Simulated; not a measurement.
# C₄H₈F₂O: single points with varied inputs, part 2 of 2

Gaussian basis; the settings change from run to run.

## 7. RPA/cc-pVTZ

Options: unrestricted orbitals, a grid of angular degree 23, a point charge of -1.00 e beside it, correlated electrons set to all.

File in.yaml:

```yaml
crystal:
  periodic: [false, false, false]
  atoms:
    - {symbol: C, position_ang: [-1.270354, -0.814493, 1.744928]}
    - {symbol: C, position_ang: [-1.012971, -0.076675, 0.465699]}
    - {symbol: F, position_ang: [-2.171214, -0.092095, -0.308256]}
    - {symbol: O, position_ang: [-0.004224, -0.709288, -0.225367]}
    - {symbol: C, position_ang: [0.527847, 0.016978, -1.315657]}
    - {symbol: C, position_ang: [1.809654, 0.709811, -0.949312]}
    - {symbol: F, position_ang: [1.568142, 1.736903, -0.052217]}
    - {symbol: H, position_ang: [-2.121184, -0.372751, 2.263523]}
    - {symbol: H, position_ang: [-1.486292, -1.860691, 1.523744]}
    - {symbol: H, position_ang: [-0.391186, -0.759266, 2.387717]}
    - {symbol: H, position_ang: [-0.782868, 0.983162, 0.623098]}
    - {symbol: H, position_ang: [0.736440, -0.700389, -2.115107]}
    - {symbol: H, position_ang: [-0.202967, 0.736537, -1.697987]}
    - {symbol: H, position_ang: [2.275984, 1.140908, -1.841178]}
    - {symbol: H, position_ang: [2.503293, 0.010550, -0.474227]}
basis:
  gaussian: {orbitals: cc-pVTZ, final_grid: {core_spheres: 8, valence_spheres: 7, degree: 23}, point_charges: [{charge: -1.00, position_ang: [6.971, 0.702, -0.817]}]}
magnetization: {spin_polarized: true, initial_magnetization: 0}
hamiltonian: {xc: {name: HF}}
correlation: {method: rpa, electrons: all}
```

The run is started by

```console
$ dft run in.yaml --threads 4 --pin off --events-out ev --progress --plain --max-ram 11315MiB
```

Standard output:

```text
Functional definition: HF
  name "HF"
  cite "Fock, Z. Phys. 61, 126 (1930) doi:10.1007/BF01340294"
  parent pbe
  exchange = exact_x
  correlation = 0
1874 factors; integrals over basis functions are off by at most 1.0e-3 eV
mean field evaluation 1: about -11697.5870 eV, gradient 3.0e1 eV
mean field evaluation 2: about -11697.5938 eV, gradient 3.0e1 eV
mean field evaluation 4: about -11701.6708 eV, gradient 3.6e0 eV
mean field evaluation 8: about -11701.7385 eV, gradient 2.8e-4 eV
mean field -11701.73848043 eV, -430.0309574325 hartree, gradient 1.5e-6 eV, S^2 0.000000; 0 other end points of the search recorded, 0 dependent functions left out
reference -11701.73848043 eV, -430.0309574325 hartree; 29, 29 occupied and 293, 293 virtual orbitals, 1874 factors
Total energy: -11751.81530292 eV, -431.8712467157 hartree
```

It took 14 s on 4 threads of Arm Neoverse V2, shared host; peak memory 1.1 GiB.

⟨S²⟩ 0.000.

## 8. B2PLYP/aug-cc-pVTZ

in.yaml: that of step 7 with these lines changed.

```diff
@@ -19,5 +19,4 @@
 basis:
-  gaussian: {orbitals: cc-pVTZ, final_grid: {core_spheres: 8, valence_spheres: 7, degree: 23}, point_charges: [{charge: -1.00, position_ang: [6.971, 0.702, -0.817]}]}
-magnetization: {spin_polarized: true, initial_magnetization: 0}
-hamiltonian: {xc: {name: HF}}
-correlation: {method: rpa, electrons: all}
+  gaussian: {orbitals: aug-cc-pVTZ}
+hamiltonian: {xc: {name: B2PLYP}}
+output: {forces: true}
```

Same command.

Standard output, shortened:

```text
Functional definition: B2PLYP
  name "B2PLYP"
  cite "Grimme, J. Chem. Phys. 124, 034108 (2006) doi:10.1063/1.2148954"
  cite "Becke, Phys. Rev. A 38, 3098 (1988) doi:10.1103/PhysRevA.38.3098"
  cite "Lee, Yang & Parr, Phys. Rev. B 37, 785 (1988) doi:10.1103/PhysRevB.37.785"
[...]
2928 factors; integrals over basis functions are off by at most 8.4e-4 eV
[...]
mean field -11743.16404874 eV, -431.5533189888 hartree, gradient 4.1e-6 eV, S^2 0.000000; 0 other end points of the search recorded, 0 dependent functions left out
7 core orbitals not correlated: weight in the atoms' cores, before any rotation towards them, 1.000 or more for the frozen orbitals, at most 0.000 for the correlated occupied ones
reference -11743.16426640 eV, -431.5533269877 hartree; 22, 22 occupied and 477, 477 virtual orbitals, 2928 factors
second order -47.18933330 eV of doubles, -0.00000000 eV of singles
[...]
Atom 5 at     1.809654     0.709811    -0.949312 Å, force     0.337143    -0.290131    -0.294480 eV/Å
Atom 6 at     1.568142     1.736903    -0.052217 Å, force    -0.067900     0.299376     0.260392 eV/Å
Atom 7 at    -2.121184    -0.372751     2.263523 Å, force     0.074582    -0.040292    -0.045292 eV/Å
Atom 8 at    -1.486292    -1.860691     1.523744 Å, force     0.017329     0.097298     0.021983 eV/Å
Atom 9 at    -0.391186    -0.759266     2.387717 Å, force    -0.080333    -0.004134    -0.057130 eV/Å
Atom 10 at    -0.782868     0.983162     0.623098 Å, force    -0.033100    -0.136662    -0.030138 eV/Å
Atom 11 at     0.736440    -0.700389    -2.115107 Å, force    -0.015130     0.069470     0.087152 eV/Å
Atom 12 at    -0.202967     0.736537    -1.697987 Å, force     0.075582    -0.070706     0.045986 eV/Å
Atom 13 at     2.275984     1.140908    -1.841178 Å, force    -0.054235    -0.037738     0.107698 eV/Å
Atom 14 at     2.503293     0.010550    -0.474227 Å, force    -0.079878     0.090516    -0.050041 eV/Å
Dipole moment:     0.310714    -0.050575    -0.105162 e Å
```

It took 1.8 min on 4 threads of Arm Neoverse V2, shared host; peak memory 4 GiB.

Largest force 0.533 eV/Å, dipole 1.59 D.

## 9. wB97M-V/def2-TZVPD

Set apart from the defaults: atoms shaken by 0.08 Å.

File in.yaml:

```yaml
crystal:
  periodic: [false, false, false]
  atoms:
    - {symbol: C, position_ang: [-1.310053, -0.761567, 1.808615]}
    - {symbol: C, position_ang: [-1.007220, 0.008496, 0.529733]}
    - {symbol: F, position_ang: [-2.128641, -0.145651, -0.419926]}
    - {symbol: O, position_ang: [0.011009, -0.733597, -0.123938]}
    - {symbol: C, position_ang: [0.655145, 0.076368, -1.334153]}
    - {symbol: C, position_ang: [1.870806, 0.808700, -0.920777]}
    - {symbol: F, position_ang: [1.581158, 1.809914, -0.132937]}
    - {symbol: H, position_ang: [-2.253362, -0.245228, 2.271156]}
    - {symbol: H, position_ang: [-1.338633, -1.950718, 1.482111]}
    - {symbol: H, position_ang: [-0.408807, -0.709789, 2.412416]}
    - {symbol: H, position_ang: [-0.826544, 0.953445, 0.586780]}
    - {symbol: H, position_ang: [0.685452, -0.686067, -2.193286]}
    - {symbol: H, position_ang: [-0.186082, 0.843981, -1.662643]}
    - {symbol: H, position_ang: [2.270873, 1.050618, -1.838560]}
    - {symbol: H, position_ang: [2.464577, -0.064901, -0.386555]}
basis:
  gaussian: {orbitals: def2-TZVPD}
hamiltonian: {xc: {name: wB97M-V}}
output: {forces: true}
```

The command is unchanged.

Standard output, shortened:

```text
Functional definition: wB97M-V
  name "wB97M-V"
  cite "Mardirossian & Head-Gordon, J. Chem. Phys. 144, 214110 (2016) doi:10.1063/1.4952647"
  cite "Becke, J. Chem. Phys. 107, 8554 (1997) doi:10.1063/1.475007"
  cite "Vydrov & Van Voorhis, J. Chem. Phys. 133, 244103 (2010) doi:10.1063/1.3521275"
  # Of w^i u^j: cxij and so on, Table III.
[...]
  gx(w, u) = 1 - cx + cx01*u + cx10*w
  gss(w, u) = css00 + css04*u^4 + css10*w + css20*w^2 + css43*w^4*u^3
  gos(w, u) = cos00 + cos10*w + (cos20 + cos21*u)*w^2 + (cos60 + cos61*u)*w^6
[...]
      + integral(e_c_pw_mod_opposite_spin*gos(b97_w_opposite, b97_u_opposite)) + vv10(b, c)
1682 factors; their error is unknown
622 factors; integrals over basis functions are off by at most 2.2e-5 eV
[...]
Atom 5 at     1.870806     0.808700    -0.920777 Å, force     0.237281    -5.932663     0.807415 eV/Å
Atom 6 at     1.581158     1.809914    -0.132937 Å, force    -0.252078     2.206005     1.606529 eV/Å
Atom 7 at    -2.253362    -0.245228     2.271156 Å, force     1.745081    -1.629402    -0.498003 eV/Å
Atom 8 at    -1.338633    -1.950718     1.482111 Å, force    -0.653900     3.223089     0.964412 eV/Å
Atom 9 at    -0.408807    -0.709789     2.412416 Å, force    -0.192833     0.337802     0.465655 eV/Å
Atom 10 at    -0.826544     0.953445     0.586780 Å, force     1.027672     5.966280     0.431015 eV/Å
Atom 11 at     0.685452    -0.686067    -2.193286 Å, force     0.606394     1.155433     1.511312 eV/Å
Atom 12 at    -0.186082     0.843981    -1.662643 Å, force     1.615414    -1.470388     0.640463 eV/Å
Atom 13 at     2.270873     1.050618    -1.838560 Å, force     1.778856     1.265734    -1.763952 eV/Å
Atom 14 at     2.464577    -0.064901    -0.386555 Å, force    -0.394482     2.199165    -0.757383 eV/Å
Dipole moment:     0.430947     0.119774    -0.066849 e Å
```

Wall time 23 s (4 threads of Arm Neoverse V2, shared host); peak memory 1.8 GiB.

Largest force 9.053 eV/Å, dipole 2.17 D.

## 10. wPBEh/6-31G

Options: charge +1, multiplicity 2, atoms shaken by 0.15 Å, density fitting with cc-pVTZ-jkfit, high accuracy, the search for lower states set to full.

File in.yaml:

```yaml
crystal:
  periodic: [false, false, false]
  atoms:
    - {symbol: C, position_ang: [-1.048410, -0.921087, 1.881063]}
    - {symbol: C, position_ang: [-0.882607, -0.126973, 0.570530]}
    - {symbol: F, position_ang: [-2.012591, -0.138867, -0.274222]}
    - {symbol: O, position_ang: [-0.113006, -0.709014, -0.178214]}
    - {symbol: C, position_ang: [0.502207, -0.140285, -1.225039]}
    - {symbol: C, position_ang: [2.115818, 0.730333, -1.153164]}
    - {symbol: F, position_ang: [1.682136, 1.630879, -0.008996]}
    - {symbol: H, position_ang: [-1.968743, -0.543362, 2.445406]}
    - {symbol: H, position_ang: [-1.487969, -1.917947, 1.533036]}
    - {symbol: H, position_ang: [-0.431260, -0.696406, 2.552525]}
    - {symbol: H, position_ang: [-0.658317, 1.038964, 0.572022]}
    - {symbol: H, position_ang: [0.613099, -0.727887, -1.934790]}
    - {symbol: H, position_ang: [-0.205680, 0.843993, -1.738901]}
    - {symbol: H, position_ang: [2.193046, 1.226229, -1.686075]}
    - {symbol: H, position_ang: [2.697748, 0.247631, -0.679478]}
basis:
  gaussian: {orbitals: 6-31G, fitting: {mean_field: cc-pVTZ-jkfit}}
total_charge: 1
magnetization: {spin_polarized: true, initial_magnetization: 1}
hamiltonian: {xc: {name: wPBEh}}
accuracy: high
scf: {lower_state_search: full}
```

The command is unchanged.

Standard output, shortened:

```text
Functional definition: wPBEh
  name "wPBEh"
  cite "Heyd, Scuseria & Ernzerhof, J. Chem. Phys. 118, 8207 (2003) doi:10.1063/1.1564060"
  cite "Krukau, Vydrov, Izmaylov & Scuseria, J. Chem. Phys. 125, 224106 (2006) doi:10.1063/1.2404663"
  cite "Heyd & Scuseria, J. Chem. Phys. 120, 7274 (2004) doi:10.1063/1.1668634"
  cite "Ernzerhof & Perdew, J. Chem. Phys. 109, 3313 (1998) doi:10.1063/1.476928"
  cite "Perdew, Burke & Ernzerhof, Phys. Rev. Lett. 77, 3865 (1996) doi:10.1103/PhysRevLett.77.3865"
  parent pbe
[...]
793 factors; integrals over basis functions are off by at most 5.2e-3 eV
793 factors; integrals over basis functions are off by at most 2.4e-10 eV
[...]
mean field -11723.28775927 eV, -430.8228788234 hartree, gradient 7.1e-8 eV, S^2 0.756469; 7 other end points of the search recorded, 0 dependent functions left out
reference -11723.28776187 eV, -430.8228789190 hartree; 29, 28 occupied and 50, 51 virtual orbitals, 793 factors
Total energy: -11723.28776187 eV, -430.8228789190 hartree
```

Run time: 15 s. Hardware: 4 threads of Arm Neoverse V2, shared host.

⟨S²⟩ 0.756.

## 11. The runs in one table

| level | charge | multiplicity | geometry | functions | energy (eV) | time |
| --- | --- | --- | --- | --- | --- | --- |
| B97/x2c-TZVPPall | 0 | 3 | shaken | 329 | -11751.979 | 26 s |
| B97M-V/cc-pVTZ | 0 | 1 | relaxed | 322 | -11761.066 | 15 s |
| RPA/aug-cc-pVDZ | 0 | 1 | relaxed | 233 | -11747.956 | 11 s |
| SVWN5/STO-3G | 0 | 1 | relaxed | 43 | -11509.011 | 0.6 s |
| BHLYP/def2-SVPD | 1 | 2 | shaken | 213 | -11734.733 | 6.5 s |
| RPA/cc-pVTZ | 0 | 1 | relaxed, point charge | 322 | -11751.815 | 14 s |
| B2PLYP/aug-cc-pVTZ | 0 | 1 | relaxed | 506 | -11755.905 | 1.8 min |
| wB97M-V/def2-TZVPD | 0 | 1 | shaken | 340 | -11757.877 | 23 s |
| wPBEh/6-31G | 1 | 2 | shaken | 79 | -11723.288 | 15 s |

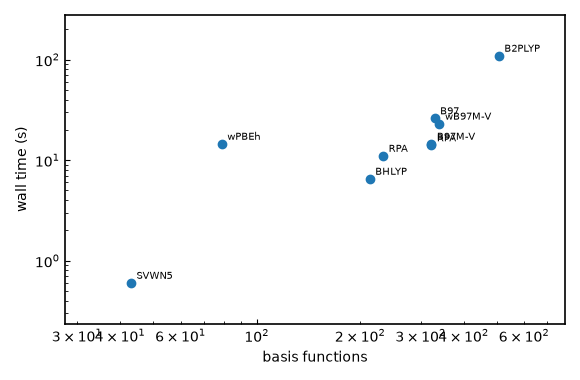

Wall time against the number of basis functions (shared host).

## 12. Results

What follows sums up all 2 parts.

| quantity | value |
| --- | --- |
| runs | 9 |
| quickest | SVWN5/STO-3G, 0.6 s |
| slowest | B2PLYP/aug-cc-pVTZ, 1.8 min |
| spread of total energies, same state and geometry | 252.1 eV |
| dipole, same state and geometry | 0.71 to 1.59 D |

In words: Run time spans a factor of 182, from SVWN5/STO-3G to B2PLYP/aug-cc-pVTZ. The jobs differ in tasks and options as well as level. The totals spread over 252 eV; they can't be compared across methods or bases. At the PBE0-D4/def2-TZVP geometry and in the same state, the sound runs without point charges leave forces up to 3.91 eV/Å (SVWN5/STO-3G), against 9.1 eV/Å where the atoms were moved.
